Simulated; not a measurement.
# Field-gradient calculation of Si

Si (I4₁/amd, 2 atoms in the cell), computed with DFT, LDA, PAW with the program's default frozen-core files, scalar-relativistic, no spin polarisation.

The structure derives from an entry of the Crystallography Open Database. It belongs to a series of runs on one base structure; here: zz strain of +3 %, PAW files. Figures and captions count atoms from 1; the log counts them from 0 in places.

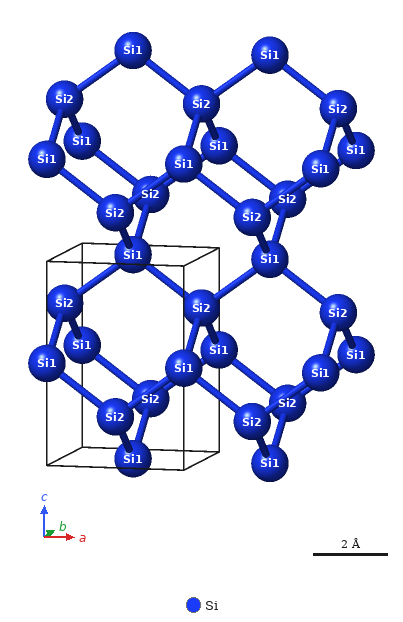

Figure 1. The structure (ball-and-stick view of the cell 2 times as large as that of the calculation, set on its symmetry axes, repeated 2 × 1 × 2, seen slightly off an axis; atoms are numbered from 1 in the order of the input).

Results in brief

- outcome: converged
- space group (tolerance 0.01 Å): I4₁/amd (141)
- electrons treated: 8
- free energy: −1217.2652 eV
- Fermi energy: 5.989 eV
- pressure: −4.01 GPa
- field gradient V_zz (10²¹ V/m²): Si −0.0225, Si −0.0225
- largest force (length of the vector): under 0.001 eV/Å
- hardware: 1 thread of Intel Xeon (Sapphire Rapids), 64 GiB of memory available, shared host
- wall time: 2 s
- peak memory: 0.37 GiB

Input file
```yaml
crystal:
  lattice:
    - [0.0, 2.71547, 2.7969341]
    - [2.71547, 0.0, 2.7969341]
    - [2.71547, 2.71547, 0.0]
  atoms:
    - { symbol: Si, position: [0.5, 0.5, 0.5] }
    - { symbol: Si, position: [0.75, 0.75, 0.75] }
kpoints:
  mp_grid: { grid: [11, 11, 11] }
scf:
  occupations: { method: fermi_dirac, width: 0.08 }
hamiltonian:
  xc: lda
  pseudopotentials: { kind: paw }
output:
  forces: true
  stress: true
  eigenvalues: true
  efg: { contact_densities: true }
```

Launched with:
```bash
dft run input.yaml --threads 1 --pin off --max-ram 3072MiB --backend cpu --events-out ev --progress --plain --runs-dir out
```

Output
```
Engine: dft, x86_64-unknown-linux-gnu
Pseudopotentials: kind: paw
Pseudopotential: Si, paw, valence charge 4, recommended cutoff 420 eV (normal), Si.paw
Functional definition: SPW92
  exchange = slater_x
  correlation = pw_c
Crystal: 2 atoms, lattice volume = 41.248 Å³
Basis set: ecut = 420 eV, 805 PW (Γ)
Bands: 8, of which v1, the nominal top of the filled ones, is band 4 counted from 1 (3 counted from 0)
Symmetry: 16 space group operations
Space group: I41/amd (ITA 141), of the structure as read, at distance tolerance 3.5e-5 Å
k-points: 126 of 1331
Non-local potential: Si, projectors of the file, l = 0: 2, l = 1: 2, l = 2: 2
PAW form: soft (Blöchl's): semilocal exchange-correlation on the pseudo side does not see the compensation charge
PAW frozen core: Si, regenerated for the run's functional, and the local potential with it (the file was generated under x = pbe(κ = 0.804, μ = 0.2195149727645171), c = pbe(β = 0.06672455060314922))
PAW one-centre angular grid: Si, 110 points (default); XC on 64 Gauss nodes
Initial density: superposition of atomic densities (neutral atoms: chi_scale 0, normalization atom), corrected by the library's trained network
Initial wavefunctions: pseudopotential atomic-orbital guess
Functional: x = slater, c = lda
SCF iter   1: F=—  HF=-1217.265990 eV  |F-HF|=—  |Δ(HF+E_count)|=         —  Δρ=4.40e-3  dr2=4.87e-3  ethr=1.77e-3  ⟨swp⟩=5.8  Hψ=8834  notcnv=0
preconditioner: auto → none  [insulator: Δε(μ)=0.393 eV  Ē_g=9.257 eV  σ=0.080 eV  W_gap=0.84  n_scr=8 (ndim 8)  ℏωp=16.4 eV  f_vac=0.000  D(μ)=0.02/eV (n_scr^D=0)  ε∞_Penn≈4.1]
SCF iter   2: F=—  HF=-1217.265411 eV  |F-HF|=—  |Δ(HF+E_count)|=   5.79e-4  Δρ=2.04e-3  dr2=1.05e-3  ethr=6.09e-5  ⟨swp⟩=1.1  Hψ=2058  notcnv=0
SCF iter   3: F=—  HF=-1217.265234 eV  |F-HF|=—  |Δ(HF+E_count)|=   1.77e-4  Δρ=6.66e-5  dr2=1.92e-6  ethr=1.31e-5  ⟨swp⟩=1.0  Hψ=1018  notcnv=0
SCF iter   4: F=—  HF=-1217.265235 eV  |F-HF|=—  |Δ(HF+E_count)|=   1.38e-6  Δρ=2.21e-5  dr2=1.69e-7  ethr=2.40e-8  ⟨swp⟩=2.1  Hψ=1519  notcnv=0
iter 5 did not close the SCF: its close was put off for the readings that it lacked (scf_convergence_deferred on its scf_iter line)
SCF iter   5: F=-1217.265235 eV  HF=-1217.265235 eV  |F-HF|=5.42e-9  |Δ(HF+E_count)|=   5.28e-8  Δρ=7.72e-6  dr2=1.57e-8  ethr=2.11e-9  ⟨swp⟩=2.0  Hψ=1508  notcnv=0
SCF iter   6: F=-1217.265235 eV  HF=-1217.265235 eV  |F-HF|=1.27e-11  |Δ(HF+E_count)|=   3.53e-9  Δρ=2.13e-7  dr2=2.33e-11  ethr=1.96e-10  ⟨swp⟩=2.1  Hψ=3509  notcnv=0
SCF 1 converged in 6 iterations: F = -1217.265235 eV  dr2 = 2.33e-11
  greatest PAW one-centre occupation: 0.639 electrons in one spin orbital (limit 2), on the Si atom at site 1 (counted from 0), in its partial waves of l = 0
```

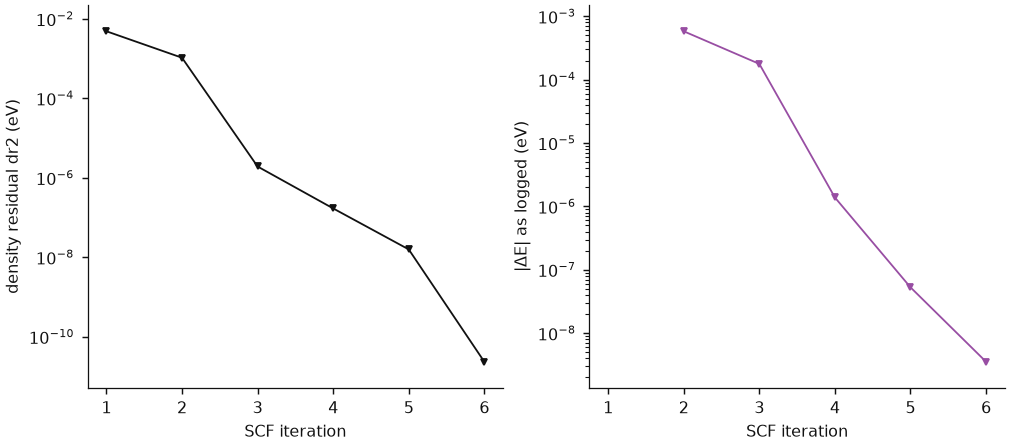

Figure 2. Convergence of the self-consistent field: density residual dr2 and size of the energy change against the SCF iteration. The residual falls at every step.

```
SCF converged after 6 iterations
Free energy (F): -1217.265235 eV
Harris-Foulkes:  -1217.265235 eV  (|F-HF|=1.27e-11)
Internal energy: -1217.264660 eV  (E = F + TS)
E sigma→0 (E₀):  -1217.264947 eV
Entropy (-TS):   -0.000576 eV (-0.288 meV/atom)
Fermi energy:    5.989387 eV
--- Per-component energies (eV) ---
  E_band       = 6.053976
  E_kinetic    = 79.957820
  E_local      = -58.609443  (includes V_loc(G=0)·N_el)
  E_nonlocal   = 53.660916
  E_hartree    = 15.201402
  E_xc         = -109.161172
  E_vxc        = -93.694015  (∫ρ·V_xc dr)
  E_paw        = -972.171512  (= ΣΔE_a)
  E_vpaw       = -5.664147  (= ΣTr[D̂ρ^β])
  E_aug_tail   = 0.000012  (compensation charges beyond the density's cutoff)
  E_ewald      = -226.311343
  E_core_change = 0.168661  (= ΣΔE_core)
  E_smearing   = -0.000576  (= −TS)
  E_closure    = 0.000000  (closes the sum)
  Σ components = -1217.265235   (vs F -1217.265235, Δ=0.00e0)
--- Forces (eV/Å), atoms counted from 1 ---
  atom   1  Si     0.00000000    -0.00000000     0.00000000
  atom   2  Si     0.00000000    -0.00000000     0.00000000
  max |Σ_I F_I| component: 4.16e-17 eV/Å
--- Stress (GPa, compression-positive) ---
       -3.030144       0.000000       0.000000
        0.000000      -3.030144       0.000000
        0.000000       0.000000      -5.983036
  P = ⅓ Tr σ = -4.0144 GPa (-40.144 kbar)
--- PAW observables at the nuclei: V_zz in 10²¹ V/m², potentials from the cell's mean, atoms counted from 1 ---
  atom   1  Si V_zz =    -0.022516   η = 0.0000   by run symmetry: allowed
            electrostatic potential = -1358.283587 V   contact ρ = 12692.429306 e/Å³
  atom   2  Si V_zz =    -0.022516   η = 0.0000   by run symmetry: allowed
            electrostatic potential = -1358.283587 V   contact ρ = 12692.429306 e/Å³
--- Band table (eV; the first three rows and the last of 126) ---
  k-point 0: bands = ["-6.0192", "5.6049", "5.8165", "5.8165", "8.2267", "8.2267", "8.3328", "8.5789"]
  k-point 1: bands = ["-5.9136", "4.7361", "5.5133", "5.6601", "8.1719", "8.4688", "8.5431", "9.4699"]
  k-point 2: bands = ["-5.6010", "3.0839", "5.1578", "5.3439", "7.8189", "8.9547", "8.9769", "11.0617"]
  k-point 125: bands = ["-2.1185", "-2.0168", "2.6793", "3.1753", "6.6266", "7.2308", "14.9258", "15.0934"]
```
